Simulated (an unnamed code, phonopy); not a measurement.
# Cu (Copper): B_T against temperature, fitted and tested on a withheld row

System: Cu (Copper), 1 Cu in the cell, space group Fm-3m. Cell as run: a = 2.529, b = 2.529, c = 2.529 Å, angles 60.0, 60.0, 60.0°, 1 atoms. From the study “Cu (Copper, Fm-3m): thermal expansion from first principles”.

Method: DFT r2SCAN, scalar-relativistic, plane waves, PAW (unnamed code). The q-mesh is coarse, and the expansion can converge slowly with it. C_P at room temperature is 98 % of the classical 3R an atom; C_V is 95 %, and the rest is expansion work. In this metal the study includes the electrons' free energy, which adds a term that grows with temperature, so the heat capacities need not level off at 3R.

Phonopy-qha, vinet fit of F(V) at each temperature.

The table, with one value held back:

| temperature (K) | B_T (GPa) |
| --- | --- |
| 100 | 157.63 |
| 150 | 155.83 |
| 200 | 153.87 |
| 250 | 151.84 |
| 300 | 149.77 |
| 350 | 147.66 |
| 400 | 145.51 |
| 450 | 143.34 |
| 500 | 141.13 |
| 550 | 138.89 |
| 600 | 136.61 |
| 650 | 134.31 |
| 700 | 131.98 |
| 750 | 129.61 |
| 800 | 127.21 |
| 850 | 124.78 |
| 900 | ? |
| 950 | 119.82 |
| 1000 | 117.28 |
| 1050 | 114.71 |
| 1100 | 112.11 |
| 1150 | 109.46 |

Q: Fit the rows given and predict the B_T at temperature = 900 K.

**Law.** Once most modes are excited, both the growth of the volume and the vibrations' own part of the curvature go almost in proportion to T, so B_T is close to a straight line. Only rows from 300 K up are used. In symbols, B_T = c0 + c1 τ, τ = T/100 K, with B_T in GPa.

**Fit.** Least squares on 17 rows: the means are 7.14706 for τ and 130.834 for the value; the sums about the means are Sxx = 117.882 and Sxy = -559.145. So c1 = Sxy/Sxx = -4.7432 and c0 = 130.834 − c1 × 7.14706 = 164.734.

| temperature (K) | τ | computed | fit | computed − fit |
| --- | --- | --- | --- | --- |
| 300 | 3 | 149.77 | 150.504 | -0.734 |
| 350 | 3.5 | 147.66 | 148.133 | -0.473 |
| 400 | 4 | 145.51 | 145.761 | -0.251 |
| 450 | 4.5 | 143.34 | 143.390 | -0.050 |
| 500 | 5 | 141.13 | 141.018 | 0.112 |
| 550 | 5.5 | 138.89 | 138.646 | 0.244 |
| 600 | 6 | 136.61 | 136.275 | 0.335 |
| 650 | 6.5 | 134.31 | 133.903 | 0.407 |
| 700 | 7 | 131.98 | 131.532 | 0.448 |
| 750 | 7.5 | 129.61 | 129.160 | 0.450 |
| 800 | 8 | 127.21 | 126.788 | 0.422 |
| 850 | 8.5 | 124.78 | 124.417 | 0.363 |
| 950 | 9.5 | 119.82 | 119.674 | 0.146 |
| 1000 | 10 | 117.28 | 117.302 | -0.022 |
| 1050 | 10.5 | 114.71 | 114.930 | -0.220 |
| 1100 | 11 | 112.11 | 112.559 | -0.449 |
| 1150 | 11.5 | 109.46 | 110.187 | -0.727 |

The modulus falls by 4.74 GPa for each 100 K, 3.2 % of its value at 300 K.

**Prediction.** At temperature = 900 K, τ = 9, so the law predicts 122.045 GPa. The computed value is 122.32 GPa, 0.275 above the prediction (0.2 % of it). The row lies between fitted rows, so this is an interpolation. The miss is smaller than the rms residual of the fit, 0.398.

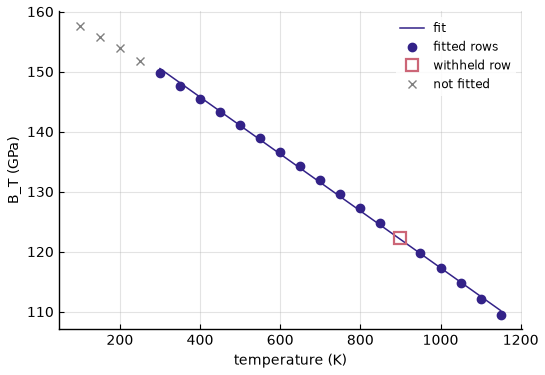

The rows, the fitted law and the withheld row.

Wall times in the study that this comes from, which may hold more runs than are used here (unnamed code, r2SCAN, Cu, 1 atom), all on 8 threads of Intel Xeon at 2.70GHz, shared host:

| run | k-mesh | cutoff | q-mesh | runs | wall time |
| --- | --- | --- | --- | --- | --- |
| SCF | 8×8×8 | 500 eV | – | 1 | 0.58 s |
| cell relaxation | 20×20×20 | 500 eV | – | 2 | 4.2 to 5.3 s each |
| DFPT phonons and thermal expansion | 20×20×20 | 580 eV | 4×4×4 | 1 | 1.5 h |

[Hosts, paths, dates, database ids (printed as entryN), source tags and the programs' standing remarks are cut or masked in the printed files.]

[A step with changed settings may run another functional than the one named; its input shows which.]

[Pressures of single members of a volume series are the stress at the run's cutoff; with an incomplete basis they can lie off −dE/dV of the same runs, and they are not shown converged.]
